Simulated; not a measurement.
# Na₂S: infrared lines

Na₂S, cubic, space group Fm3̄m (No. 225); a = 6.547 Å. The modes were computed with PBEsol by linear response. Each line is drawn with a width of 12 cm⁻¹, chosen for the plot; the lines are those of transverse modes, and the longitudinal ones of polar modes lie higher.

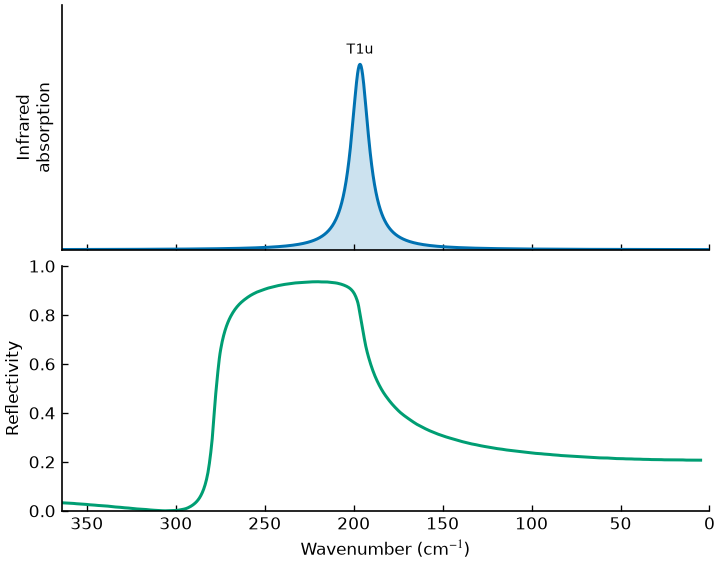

The primitive cell has three atoms, so there are 6 optical modes at the zone centre; they fall on two frequencies. Only the T1u mode at 196.4 cm⁻¹ shows in the infrared spectrum. The vibrations raise the dielectric constant from 3.55 (electrons alone) to 7.13. By the Lyddane–Sachs–Teller relation the longitudinal partner of the single infrared mode then lies at 278 cm⁻¹. More than 80 % of the light is reflected from about 195 to 270 cm⁻¹: the reststrahlen band. The reflectivity treats each mode as an oscillator whose damping is assumed to be 2 % of its frequency.

Measured cost: 21 s on 4 threads of Arm Neoverse V1, shared host (DFPT phonons, PBEsol, Na2S, 3 atoms, k-mesh 8×8×8, cutoff 420 eV).
